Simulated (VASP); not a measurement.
## Workfunction calculation of AlN (part 1 of 2)

System: AlN (slab, 8 atoms in the cell).
Method: Kohn-Sham DFT of a periodic cell, LDA, VASP PAW LDA potentials, recommended, no spin polarisation (VASP 6.6.1).

The structure derives from an entry of the Crystallography Open Database.

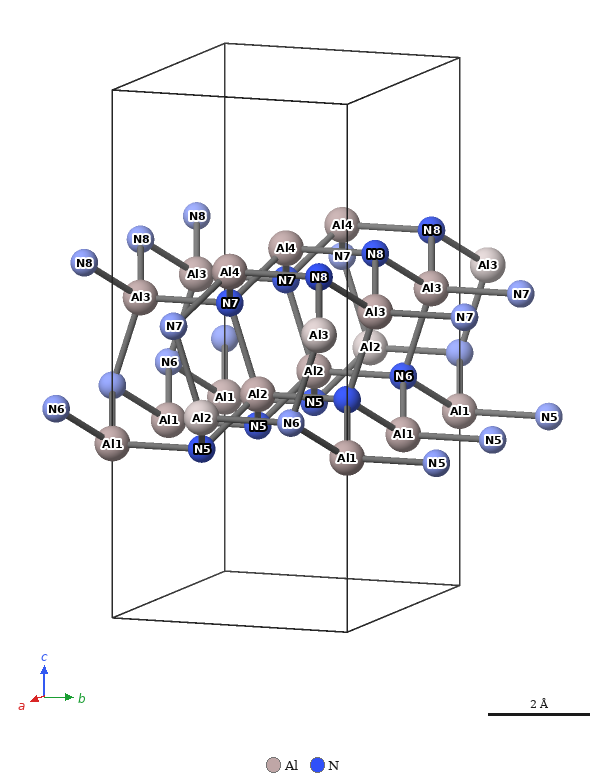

Figure 1. The structure as given in the input (ball-and-stick view of the 2 × 1 repeat of the cell, with the vacuum cut short, seen slightly off an axis; neighbours outside the cell are drawn fainter; atoms are numbered from 1 in the order of the input). An atom can appear more than once, as a periodic image. Near neighbours in the periodic cell (some may lie outside the picture): Al has 3 N at 1.89 Å; Al has 4 N at 1.89 Å; N has 3 Al at 1.89 Å; N has 4 Al at 1.89 Å.

Results in brief:

| quantity | value |
| --- | --- |
| outcome | converged |
| electrons treated | 32 |
| free energy | −59.8636 eV |
| gap on the k-point mesh | 0.97 eV |
| largest force (length of the vector) | 2.796 eV/Å |
| hardware | 2 threads of Intel Xeon @ 2.90GHz (Ice Lake), 360 GiB of memory available, shared host |
| wall time | 24 s (CPU time 45 s) |
| peak memory | 0.15 GiB |

INCAR:
```
SYSTEM = AlN
  ALGO = Normal
  DIPOL = 0.5 0.5 0.500
  EDIFF = 1E-7
  ENCUT = 300
  IDIPOL = 3
  ISIF = 2
  ISMEAR = 0
  KPAR = 2
  LASPH = .True.
  LCHARG = .True.
  LDIPOL = .True.
  LREAL = .False.
  LVACPOTAV = .True.
  LVHAR = .True.
  LWAVE = .False.
  NELM = 60
  PREC = Accurate
  SIGMA = 0.05
```

KPOINTS:
```
k-points
0
Gamma
  4 4 1
  0 0 0
```

POSCAR:
```
AlN
1.0
    3.1130000000      0.0000000000      0.0000000000
    0.0000000000      4.9810000000      0.0000000000
    0.0000000000      0.0000000000     13.5945827769
Al N
4 4
Direct
    0.0000000001      0.0000000000      0.3677935603
    0.5000000000      0.5000000000      0.4338967802
    0.5000000001      0.0000000000      0.5661032198
    1.0000000000      0.5000000000      0.6322064397
    0.0000000001      0.3800000000      0.3677935603
    0.5000000000      0.8800000000      0.4338967802
    0.5000000001      0.3800000000      0.5661032198
    1.0000000000      0.8800000000      0.6322064397
```

Launch command:
```bash
cat potpaw_LDA.64/Al/POTCAR potpaw_LDA.64/N/POTCAR > POTCAR
mpirun -np 2 vasp_std > vasp.out
```

OSZICAR:
```
N       E                     dE             d eps       ncg     rms          rms(c)
DAV:   1     0.160858625519E+03    0.16086E+03   -0.10039E+04   394   0.798E+02
DAV:   2    -0.441248341999E+02   -0.20498E+03   -0.19790E+03   588   0.224E+02
DAV:   3    -0.716131790923E+02   -0.27488E+02   -0.27288E+02   471   0.919E+01
DAV:   4    -0.723566398116E+02   -0.74346E+00   -0.74253E+00   466   0.167E+01
DAV:   5    -0.723795148781E+02   -0.22875E-01   -0.22869E-01   466   0.282E+00    0.172E+01
DAV:   6    -0.609143902728E+02    0.11465E+02   -0.44182E+01   438   0.342E+01    0.742E+00
DAV:   7    -0.603240674856E+02    0.59032E+00   -0.17166E+00   468   0.743E+00    0.452E+00
DAV:   8    -0.599223537942E+02    0.40171E+00   -0.55196E-01   464   0.448E+00    0.709E-01
DAV:   9    -0.598878978861E+02    0.34456E-01   -0.50755E-02   456   0.135E+00    0.442E-01
DAV:  10    -0.598749346887E+02    0.12963E-01   -0.78890E-03   485   0.551E-01    0.217E-01
DAV:  11    -0.598611288377E+02    0.13806E-01   -0.84375E-03   462   0.473E-01    0.123E-01
DAV:  12    -0.598586868177E+02    0.24420E-02   -0.27223E-03   448   0.231E-01    0.934E-02
DAV:  13    -0.598604372731E+02   -0.17505E-02   -0.19075E-03   438   0.198E-01    0.404E-02
DAV:  14    -0.598620934441E+02   -0.16562E-02   -0.51278E-04   419   0.119E-01    0.314E-02
DAV:  15    -0.598628489172E+02   -0.75547E-03   -0.14796E-04   474   0.719E-02    0.170E-02
DAV:  16    -0.598634900214E+02   -0.64110E-03   -0.10633E-04   406   0.513E-02    0.953E-03
DAV:  17    -0.598635817436E+02   -0.91722E-04   -0.16153E-05   428   0.203E-02    0.466E-03
DAV:  18    -0.598636076212E+02   -0.25878E-04   -0.57361E-06   414   0.126E-02    0.203E-03
DAV:  19    -0.598636095256E+02   -0.19044E-05   -0.77381E-07   470   0.511E-03    0.745E-04
DAV:  20    -0.598636097181E+02   -0.19250E-06   -0.10940E-07   292   0.188E-03    0.377E-04
DAV:  21    -0.598636097513E+02   -0.33213E-07   -0.16490E-08   294   0.776E-04
   1 F= -.59863610E+02 E0= -.59863610E+02  d E =-.327264E-15
```

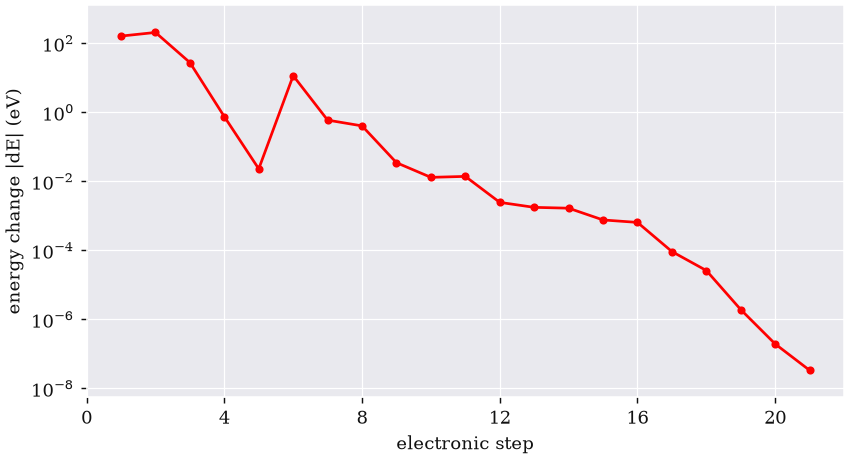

Figure 2. Convergence of the self-consistent field: energy change |dE| against the electronic step. It takes 21 electronic steps. The density is held fixed in the first few steps, and dE rises again when its update begins.

Parts of OUTCAR:
```
SYSTEM = AlN
   EDIFF = 1E-7
   ENCUT = 300
   ISIF = 2
   ISMEAR = 0
   LASPH = .True.
   LREAL = .False.
   NELM = 60
   PREC = Accurate

 ion  position               nearest neighbor table
   1  0.000  0.000  0.368-   5 1.89   6 1.89   6 1.89   2 3.07   2 3.07   2 3.07   2 3.07   3 3.11
                             3 3.11
   2  0.500  0.500  0.434-   6 1.89   7 1.89   5 1.89   5 1.89   3 3.07   3 3.07   1 3.07   1 3.07
                             1 3.07   1 3.07   4 3.11   4 3.11
   3  0.500  0.000  0.566-   7 1.89   6 1.89   8 1.89   8 1.89   2 3.07   2 3.07   4 3.07   4 3.07
                             4 3.07   4 3.07   1 3.11   1 3.11
   4  0.000  0.500  0.632-   8 1.89   7 1.89   7 1.89   3 3.07   3 3.07   3 3.07   3 3.07   2 3.11
                             2 3.11
   5  0.000  0.380  0.368-   1 1.89   2 1.89   2 1.89
   6  0.500  0.880  0.434-   2 1.89   3 1.89   1 1.89   1 1.89
   7  0.500  0.380  0.566-   3 1.89   2 1.89   4 1.89   4 1.89
   8  0.000  0.880  0.632-   4 1.89   3 1.89   3 1.89

  LATTYP: Found a simple orthorhombic cell.
 ALAT       =     3.1130000000
 B/A-ratio  =     1.6000642467
 C/A-ratio  =     4.3670359065

  Lattice vectors:

 A1 = (   3.1130000000,   0.0000000000,   0.0000000000)
 A2 = (   0.0000000000,   4.9810000000,   0.0000000000)
 A3 = (   0.0000000000,   0.0000000000,  13.5945827769)

Analysis of symmetry for initial positions (statically):
=====================================================================
 Subroutine PRICEL returns:
 Original cell was already a primitive cell.

 Routine SETGRP: Setting up the symmetry group for a
 simple orthorhombic supercell.

 Subroutine GETGRP returns: Found  4 space group operations
 (whereof  2 operations were pure point group operations)
 out of a pool of  8 trial point group operations.

The static configuration has the point symmetry C_1h.
 The point group associated with its full space group is C_2v.

Analysis of symmetry for dynamics (positions and initial velocities):
=====================================================================
 Subroutine PRICEL returns:
 Original cell was already a primitive cell.

 Routine SETGRP: Setting up the symmetry group for a
 simple orthorhombic supercell.

 Subroutine GETGRP returns: Found  4 space group operations
 (whereof  2 operations were pure point group operations)
 out of a pool of  8 trial point group operations.

The dynamic configuration has the point symmetry C_1h.
 The point group associated with its full space group is C_2v.

 Subroutine INISYM returns: Found  4 space group operations
 (whereof  2 operations are pure point group operations),
 and found     1 'primitive' translations

----------------------------------------------------------------------------------------

                                     Primitive cell

  volume of cell :     210.7956

  direct lattice vectors                    reciprocal lattice vectors
     3.113000000  0.000000000  0.000000000     0.321233537  0.000000000  0.000000000
     0.000000000  4.981000000  0.000000000     0.000000000  0.200762899  0.000000000
     0.000000000  0.000000000 13.594582777     0.000000000  0.000000000  0.073558712

  length of vectors
     3.113000000  4.981000000 13.594582777     0.321233537  0.200762899  0.073558712

  position of ions in fractional coordinates (direct lattice)
     0.000000000  0.000000000  0.367793560
     0.500000000  0.500000000  0.433896780
     0.500000000  0.000000000  0.566103220
     0.000000000  0.500000000  0.632206440
     0.000000000  0.380000000  0.367793560
     0.500000000  0.880000000  0.433896780
     0.500000000  0.380000000  0.566103220
     0.000000000  0.880000000  0.632206440

  ion indices of the primitive-cell ions
   primitive index   ion index
                 1           1
                 2           2
                 3           3
                 4           4
                 5           5
                 6           6
                 7           7
                 8           8

----------------------------------------------------------------------------------------

 KPOINTS: k-points

Automatic generation of k-mesh.
 Grid dimensions read from file:
 generate k-points for:    4    4    1

 Generating k-lattice:

  Cartesian coordinates                     Fractional coordinates (reciprocal lattice)
     0.080308384  0.000000000  0.000000000     0.250000000  0.000000000  0.000000000
     0.000000000  0.050190725  0.000000000     0.000000000  0.250000000  0.000000000
     0.000000000  0.000000000  0.073558712     0.000000000  0.000000000  1.000000000

  Length of vectors
     0.080308384  0.050190725  0.073558712

  Shift w.r.t. Gamma in fractional coordinates (k-lattice)
     0.000000000  0.000000000  0.000000000

 Subroutine IBZKPT returns following result:
 ===========================================

 Found      9 irreducible k-points:

 Following reciprocal coordinates:
            Coordinates               Weight
  0.000000  0.000000  0.000000      1.000000
  0.250000  0.000000  0.000000      2.000000
  0.500000  0.000000  0.000000      1.000000
  0.000000  0.250000  0.000000      2.000000
  0.250000  0.250000  0.000000      4.000000
  0.500000  0.250000  0.000000      2.000000
  0.000000  0.500000  0.000000      1.000000
  0.250000  0.500000  0.000000      2.000000
  0.500000  0.500000  0.000000      1.000000
```
